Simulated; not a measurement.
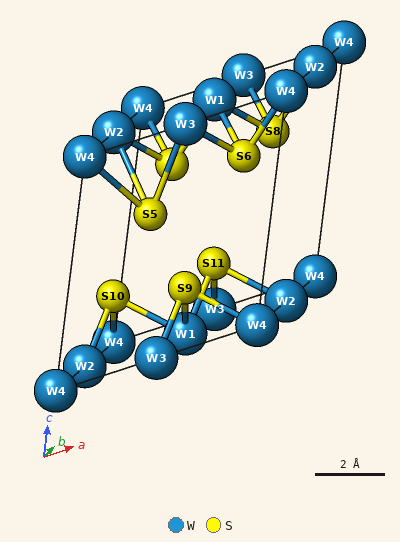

The structure as given in the input (ball-and-stick view of the cell of the calculation, seen slightly off an axis; atoms are numbered from 1 in the order of the input).

# Run report: W$_{4}$S$_{7}$ (charge +2), single-point calculation

The run: single-point calculation of W$_{4}$S$_{7}$ (defect cell, 11 atoms in the cell, total charge +2). Method and program: DFT PBE+D3(BJ), scalar-relativistic, plane waves, PAW, PAW set soft_1, no spin polarisation.

The structure derives from an entry of the Crystallography Open Database. Figures and captions count atoms from 1; the log counts them from 0 in places.

Output
```
Engine: dft, aarch64-unknown-linux-gnu
Pseudopotentials: kind: paw
Pseudopotential: W, paw, valence charge 14, recommended cutoff 420 eV (normal), [file]
Pseudopotential: S, paw, valence charge 6, recommended cutoff 420 eV (normal), [file]
Functional definition: PBE
  parameter kappa = 0.804
  parameter beta = 0.06672455060314922
  exchange = pbe_x(kappa = kappa, mu = beta*pi^2/3)
  correlation = pbe_c(beta = beta)
Crystal: 11 atoms, lattice volume = 208.545 Å³
Basis set: ecut = 420 eV, 4065 PW (Γ), exchange–correlation on 90×90×96 points (8 copies of the dense FFT grid, shifted against one another)
Bands: 59, of which v1, the nominal top of the filled ones, is band 48 counted from 1 (47 counted from 0)
Symmetry: 6 space group operations
Space group: R3m (ITA 160), of the structure as read, at distance tolerance 5.9e-5 Å
k-points: 32 of 216 (time reversal used)
Non-local potential: W, projectors of the file, l = 0: 3, l = 1: 2, l = 2: 2, l = 3: 1
Non-local potential: S, projectors of the file, l = 0: 2, l = 1: 2, l = 2: 1
PAW form: soft (Blöchl's): semilocal exchange-correlation on the pseudo side does not see the compensation charge
PAW one-centre angular grid: W, 590 points (default); XC on 64 Gauss nodes
PAW one-centre angular grid: S, 110 points (default); XC on 64 Gauss nodes
Initial density: superposition of atomic densities (chi_scale 0.1, normalization cell, long waves kept (reshape's long-wave potential 0.03 eV rms))
Initial wavefunctions: pseudopotential atomic-orbital guess
Functional: x = pbe(κ = 0.804, μ = 0.2195149727645171), c = pbe(β = 0.06672455060314922)
SCF iter   1: F=—  HF=-47894.255079 eV  |F-HF|=—  |Δ(HF+E_count)|=         —  Δρ=7.49e-2  dr2=5.25e1  ethr=3.10e-3  ⟨swp⟩=7.4  Hψ=8757  notcnv=0  defer=2
preconditioner: auto → LDOS  [metal: Δε(μ)=0.033 eV  Ē_g=7.153 eV  σ=0.050 eV  W_gap=0.35  n_scr=52 (ndim 8)  ℏωp=20.6 eV  f_vac=0.025  D(μ)=3.25/eV (n_scr^D=14)  β→1.0]
SCF iter   2: F=—  HF=-47900.087694 eV  |F-HF|=—  |Δ(HF+E_count)|=    5.83e0  Δρ=9.30e-2  dr2=7.81e1  ethr=3.10e-3  ⟨swp⟩=4.2  Hψ=5489  notcnv=0  defer=174
SCF iter   3: F=—  HF=-47888.527277 eV  |F-HF|=—  |Δ(HF+E_count)|=    1.16e1  Δρ=3.35e-2  dr2=9.36e0  ethr=3.10e-3  ⟨swp⟩=4.0  Hψ=4417  notcnv=0  defer=175
SCF iter   4: F=—  HF=-47887.332084 eV  |F-HF|=—  |Δ(HF+E_count)|=    1.20e0  Δρ=5.89e-3  dr2=6.51e-2  ethr=3.10e-3  ⟨swp⟩=3.0  Hψ=3162  notcnv=0  defer=180
SCF iter   5: F=—  HF=-47887.333824 eV  |F-HF|=—  |Δ(HF+E_count)|=   1.74e-3  Δρ=1.77e-3  dr2=1.09e-2  ethr=6.78e-5  ⟨swp⟩=2.2  Hψ=3273  notcnv=0  defer=182
SCF iter   6: F=—  HF=-47887.332320 eV  |F-HF|=—  |Δ(HF+E_count)|=   1.50e-3  Δρ=6.03e-4  dr2=1.68e-3  ethr=1.14e-5  ⟨swp⟩=2.0  Hψ=2716  notcnv=0  defer=182
SCF iter   7: F=—  HF=-47887.332383 eV  |F-HF|=—  |Δ(HF+E_count)|=   6.30e-5  Δρ=2.67e-4  dr2=2.58e-4  ethr=1.75e-6  ⟨swp⟩=2.0  Hψ=2480  notcnv=0  defer=182
SCF iter   8: F=—  HF=-47887.332452 eV  |F-HF|=—  |Δ(HF+E_count)|=   6.88e-5  Δρ=9.59e-5  dr2=5.02e-5  ethr=2.69e-7  ⟨swp⟩=2.0  Hψ=2502  notcnv=0  defer=182
SCF iter   9: F=—  HF=-47887.332523 eV  |F-HF|=—  |Δ(HF+E_count)|=   7.06e-5  Δρ=2.88e-5  dr2=3.38e-6  ethr=5.22e-8  ⟨swp⟩=2.0  Hψ=2532  notcnv=0  defer=182
SCF iter  10: F=—  HF=-47887.332523 eV  |F-HF|=—  |Δ(HF+E_count)|=   8.26e-7  Δρ=1.09e-5  dr2=5.76e-7  ethr=3.52e-9  ⟨swp⟩=2.0  Hψ=2535  notcnv=0  defer=182
SCF iter  11: F=-47887.332524 eV  HF=-47887.332524 eV  |F-HF|=2.45e-8  |Δ(HF+E_count)|=   7.18e-8  Δρ=3.82e-6  dr2=5.28e-8  ethr=1.04e-10  ⟨swp⟩=21.8  Hψ=17405  notcnv=0
SCF 1 converged in 11 iterations: F = -47887.332524 eV  dr2 = 5.28e-8
  greatest PAW one-centre occupation: 0.999 electrons in one spin orbital (limit 2), on the W atom at site 0 (counted from 0), in its partial waves of l = 0
```

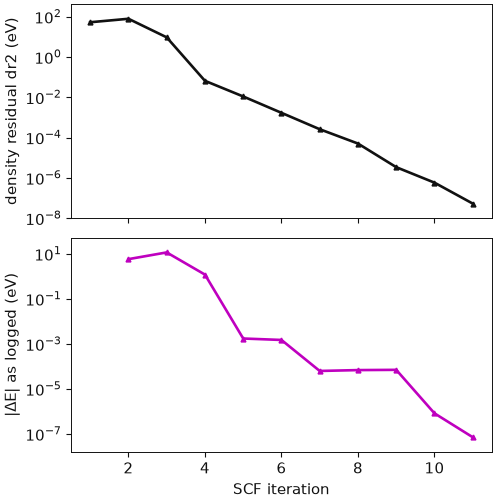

Convergence of the self-consistent field: density residual dr2 and size of the energy change against the SCF iteration. The residual falls almost steadily, with no more than small rises.

```
SCF converged after 11 iterations
Free energy (F): -47887.332524 eV
Harris-Foulkes:  -47887.332524 eV  (|F-HF|=2.45e-8)
Internal energy: -47887.326696 eV  (E = F + TS)
E sigma→0 (E₀):  -47887.329610 eV
Entropy (-TS):   -0.005827 eV (-0.530 meV/atom)
Fermi energy:    10.185909 eV
--- Per-component energies (eV) ---
  E_band       = -859.644529
  E_kinetic    = 2371.318539
  E_local      = -6383.737848  (includes V_loc(G=0)·N_el)
  E_nonlocal   = 138.049173
  E_hartree    = 2595.528227
  E_xc         = -1662.797162
  E_vxc        = -1465.269042  (∫ρ·V_xc dr)
  E_paw        = -38566.289536  (= ΣΔE_a)
  E_vpaw       = -711.068163  (= ΣTr[D̂ρ^β])
  E_aug_tail   = 0.000612  (compensation charges beyond the density's cutoff)
  E_ewald      = -6374.938619
  E_disp       = -4.460082  (pairwise vdW)
  E_smearing   = -0.005827  (= −TS)
  E_closure    = -0.000000  (closes the sum)
  E_deformation_potential = 34.049999  (in the stress; not in F)
  Σ components = -47887.332524   (vs F -47887.332524, Δ=0.00e0)
--- Forces (eV/Å), atoms counted from 1 ---
  atom   1  W      0.00000000     0.00000000     0.26404782
  atom   2  W      1.91783367     1.10726179     1.24271914
  atom   3  W     -1.91783367     1.10726179     1.24271914
  atom   4  W      0.00000000    -2.21452357     1.24271914
  atom   5  S      0.00000000    -0.00000000    -4.04557248
  atom   6  S      0.53494496     0.30885062    -0.17251670
  atom   7  S     -0.53494496     0.30885062    -0.17251670
  atom   8  S     -0.00000000    -0.61770123    -0.17251670
  atom   9  S      0.41267294     0.23825683     0.19033124
  atom  10  S     -0.41267294     0.23825683     0.19033124
  atom  11  S      0.00000000    -0.47651366     0.19033124
  max |Σ_I F_I| component: 7.64e-5 eV/Å
--- Stress (GPa, compression-positive) ---
       -4.974875       0.000000       0.000000
        0.000000      -4.974875      -0.000000
        0.000000      -0.000000      -6.502235
  P = ⅓ Tr σ = -5.4840 GPa (-54.840 kbar)
--- Band table (eV; the first three rows and the last of 32) ---
  k-point 0: bands = ["-63.9788", "-63.9655", "-63.9655", "-63.7247", "-28.3128", "-28.3128", "-28.2230", "-28.1881", "-28.1505", "-28.1505", "-28.1074", "-27.9581", "-27.9581", "-27.9202", "-27.9029", "-27.9029", "-4.3727", "-2.5443", "-2.3714", "-2.3714", "-2.1224", "-2.1224", "-1.2085", "3.5963", "3.7849", "4.7034", "4.7666", "4.7666", "5.4379", "5.4379", "6.0657", "6.0657", "6.9972", "7.4617", "7.4617", "7.6067", "7.8299", "7.8299", "7.9682", "7.9682", "8.0625", "9.0383", "9.3978", "9.5655", "9.5655", "9.7606", "9.8574", "9.8574", "11.1294", "11.7073", "11.7073", "12.5534", "12.6545", "12.6545", "13.2619", "13.3628", "13.3628", "13.7305", "13.7305"]
  k-point 1: bands = ["-63.9788", "-63.9655", "-63.9655", "-63.7247", "-28.3128", "-28.3128", "-28.2230", "-28.1881", "-28.1505", "-28.1505", "-28.1074", "-27.9581", "-27.9581", "-27.9202", "-27.9029", "-27.9029", "-4.3052", "-2.6938", "-2.3916", "-2.3916", "-2.0960", "-2.0960", "-1.1781", "3.6019", "3.9939", "4.6118", "4.6118", "4.7847", "5.5662", "5.5662", "6.0266", "6.0266", "6.9694", "7.3691", "7.4455", "7.4455", "7.8668", "7.8668", "8.0127", "8.0879", "8.0879", "8.9594", "9.1016", "9.5215", "9.5215", "9.9587", "9.9587", "10.1308", "10.9884", "11.7236", "11.7236", "12.5195", "12.5195", "12.8411", "13.2739", "13.3493", "13.3493", "13.7235", "13.7235"]
  k-point 2: bands = ["-63.9788", "-63.9655", "-63.9655", "-63.7247", "-28.3129", "-28.3129", "-28.2230", "-28.1881", "-28.1505", "-28.1505", "-28.1074", "-27.9581", "-27.9581", "-27.9202", "-27.9029", "-27.9029", "-4.1322", "-3.0092", "-2.4239", "-2.4239", "-2.0511", "-2.0511", "-1.1369", "3.6853", "4.3594", "4.3927", "4.3927", "5.0183", "5.7018", "5.7018", "5.9847", "5.9847", "6.9173", "6.9191", "7.4323", "7.4323", "7.7198", "7.9243", "7.9243", "8.3630", "8.3630", "8.5836", "9.2273", "9.3708", "9.3708", "10.2261", "10.2261", "10.4287", "10.8152", "11.7555", "11.7555", "12.1788", "12.1788", "13.3037", "13.3377", "13.3377", "13.3581", "13.6988", "13.6988"]
  k-point 31: bands = ["-63.9724", "-63.9716", "-63.9656", "-63.7249", "-28.2269", "-28.2202", "-28.1894", "-28.1752", "-28.1653", "-28.1515", "-28.0992", "-28.0740", "-27.9679", "-27.9553", "-27.9508", "-27.9224", "-3.4814", "-3.2832", "-2.6312", "-2.5061", "-2.3232", "-2.0765", "-1.1464", "4.5096", "4.8883", "4.9493", "5.0693", "5.3661", "5.5756", "6.0180", "6.1830", "6.3176", "6.4225", "6.5821", "6.8395", "6.9275", "7.2772", "7.6026", "7.8394", "8.1194", "8.2265", "8.8866", "8.9805", "9.1266", "9.2707", "9.3912", "9.7321", "9.8429", "10.2560", "11.1528", "11.8147", "12.0603", "12.1364", "12.5757", "12.6476", "12.8740", "13.1022", "13.3410", "13.6931"]
```

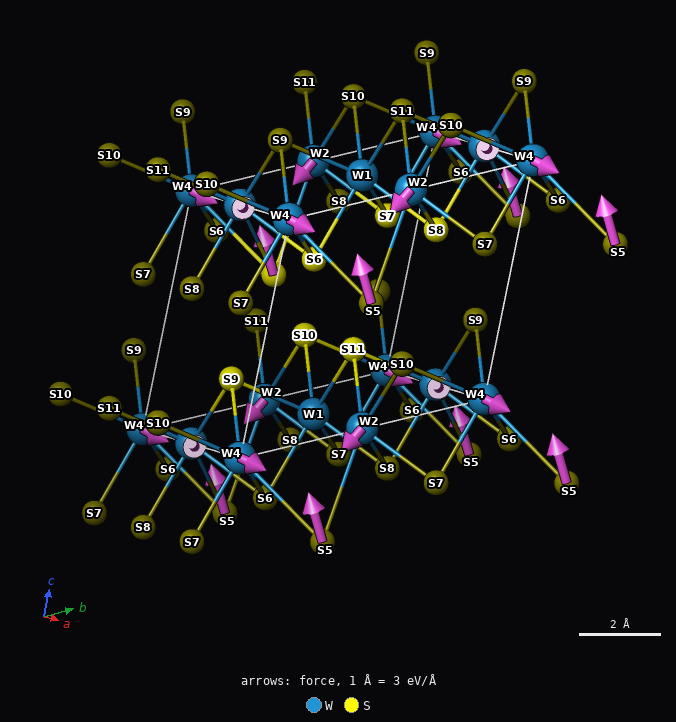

Forces on the atoms as pink arrows (ball-and-stick view of the cell of the calculation, seen slightly off an axis; neighbours outside the cell are drawn fainter; atoms are numbered from 1 in the order of the input); the smallest are left out. The largest act on S5 (4.05 eV/Å); W2, W3, W4 (2.54 eV/Å). The geometry is not a stationary point of this energy.

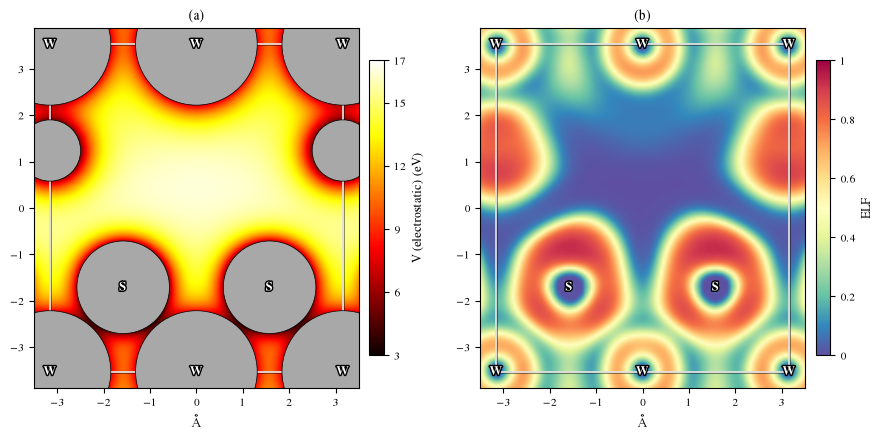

(a) electrostatic potential energy of an electron; (b) ELF on the (011) plane of the calculation cell. Grey discs, where drawn, cover atomic cores. Atoms in the plane: W and S. W–S (2.41 Å): the ELF is about 0.50 at the midpoint. The strong features right at W lie inside the PAW spheres (semicore, d or f shells) and say nothing about bonding. Outside the cores the potential energy rises away from the atoms and is highest about 2.4 Å from the nearest atoms; outside the discs it spans about 13 eV, and its zero is arbitrary. In a PAW calculation such maps are meaningful between the atoms, not at the nuclei.

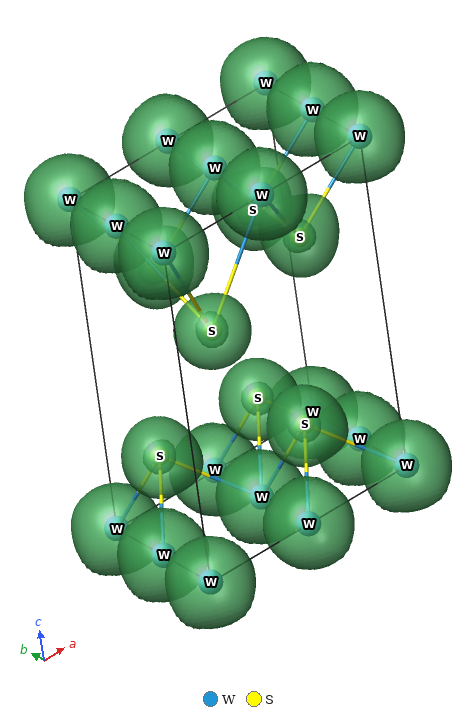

Isosurface of the valence pseudo-density at 0.8 e/Å³ (green), seen slightly off an axis. Sticks mark near contacts. The outline is the calculation cell. At this value the density breaks into separate islands; it holds about 55 % of the electrons treated as valence (semicore included). It is pinched off along the W–S (2.41 Å) contacts. On the grid the lowest density along these lines, outside the cores, is 0.65 e/Å³ (W–S, 2.41 Å).

This output came from the following input.

The input
```yaml
crystal:
  lattice:
    - [3.1571976361, -5.4684267153, 0.0]
    - [-3.1571976361, -5.4684267153, 0.0]
    - [0.0, -3.6456178102, -6.0395755976]
  atoms:
    - { symbol: W, position: [0.4993440419, 0.4993440419, 0.0019678744] }
    - { symbol: W, position: [0.9993440419, 0.4993440419, 0.0019678744] }
    - { symbol: W, position: [0.4993440419, 0.9993440419, 0.0019678744] }
    - { symbol: W, position: [0.9993440419, 0.9993440419, 0.0019678744] }
    - { symbol: S, position: [0.2961834855, 0.2961834855, 0.6114495435] }
    - { symbol: S, position: [0.75278165, 0.25278165, 0.7416550499] }
    - { symbol: S, position: [0.25278165, 0.75278165, 0.7416550499] }
    - { symbol: S, position: [0.75278165, 0.75278165, 0.7416550499] }
    - { symbol: S, position: [0.5791743081, 0.0791743081, 0.2624770757] }
    - { symbol: S, position: [0.0791743081, 0.5791743081, 0.2624770757] }
    - { symbol: S, position: [0.5791743081, 0.5791743081, 0.2624770757] }
total_charge: 2
basis:
  ecutwfc: 420
kpoints:
  mp_grid: { grid: [6, 6, 6] }
hamiltonian:
  xc: pbe
  pseudopotentials: { kind: paw, paw: { folder: soft_1 } }
  dispersion: d3bj
scf:
  occupations: { method: gaussian, width: 0.05 }
output:
  forces: true
  stress: true
  eigenvalues: true
  write_density: true
  write_potential: true
  elf: true
  volumetric_format: npy
```

Launched with:
```bash
dft run input.yaml --threads 4 --pin off --max-ram 8192MiB --backend cpu --events-out ev --progress --plain --runs-dir out
```

Summary

```json
{"quantity": "outcome", "value": "converged"}
{"quantity": "electrons treated", "value": "96"}
{"quantity": "free energy", "value": "−47887.3325 eV"}
{"quantity": "Fermi energy", "value": "10.186 eV"}
{"quantity": "gap on the k-point mesh", "value": "none (metallic)"}
{"quantity": "pressure", "value": "−5.48 GPa"}
{"quantity": "largest force (length of the vector)", "value": "4.046 eV/Å"}
{"quantity": "hardware", "value": "4 threads of Arm Neoverse N1, 98 GiB of memory available, shared host"}
{"quantity": "wall time", "value": "26 s (CPU time 100 s)"}
{"quantity": "peak memory", "value": "0.72 GiB"}
```

Spin–orbit coupling is left out, which matters for W.
